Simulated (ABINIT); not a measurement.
# BeSe (F-43m): refractive index against wavelength

The refractive index of BeSe (F-43m) below the direct gap (4.70 eV on the mesh) is read from one computed spectrum, n = √(Re ε).

Cell: a, b, c = 3.585, 3.585, 3.585 Å (primitive vectors), 2 atoms.

Method: ABINIT 10.8.3, PBE, independent particles, k-mesh 11×11×11, Lorentzian half width 0.04 eV.

Launch of the response step: `optic optic.abi`. The run took 59 s, its band step included, on 4 threads of Intel(R) Xeon(R) Processor @ 2.70GHz (shared host).

```
wavelength (nm)  photon energy E (eV)       n
           1064                 1.165  2.5699
            850                 1.459  2.5897
            700                 1.771  2.6168
            633                 1.959  2.6363
            532                 2.331  2.6834
            450                 2.755  2.7535
            405                 3.061       ?
```

In the single-oscillator model n² − 1 = E₀E_d/(E₀² − E²), so 1/(n² − 1) = E₀/E_d − E²/(E₀E_d) is linear in E².

Working, on the rows shown:

| x = E² (eV²) | y = 1/(n² − 1) |
| --- | --- |
| 1.35784 | 0.178432 |
| 2.12762 | 0.175237 |
| 3.13716 | 0.171009 |
| 3.83641 | 0.168065 |
| 5.43137 | 0.161274 |
| 7.59115 | 0.151935 |

Means: x̄ = 3.9136, ȳ = 0.16766. Σ(x − x̄)(y − ȳ) = -0.1112, Σ(x − x̄)² = 26.16. Slope = -0.1112 / 26.16 = -0.004252; intercept = ȳ − slope · x̄ = 0.1843. Turned back into n, the line misses the rows shown by at most 0.00069.

Task: Predict the last column of the withheld row from the fit.

Result: At x = 9.3718 the line gives y = 0.14445, that is 2.8147. The run gave 2.8181, so the extrapolation is off by 0.0034, 1.4 % of the range in the table.

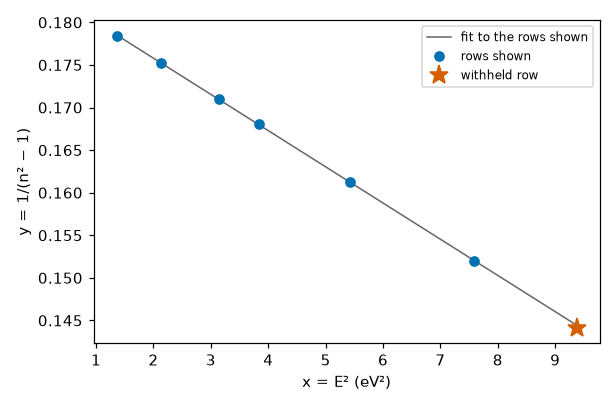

Refitted with all rows, the slope is -0.004287 and the intercept 0.18441. These give E₀ = √(intercept/−slope) = 6.56 eV and E_d = E₀/intercept = 35.6 eV; E₀ is 1.4 times the direct gap. The electronic limit at long wavelengths, without lattice vibrations, is n = √(1 + 1/intercept) = 2.534. The cell comes from an older database entry, whose edges can be off by a per cent or so. Excitons are left out and so are local fields; PBE gaps are as a rule too small. The values come from a sum over the points of one k-mesh and carry its error, which grows as the direct gap shrinks. Spin-orbit coupling is left out.

[Logs are printed without paths, hosts, clocks, repeated set-up lines and the standing remarks that a program may print on its own settings, such as how far it seeks lower states.]
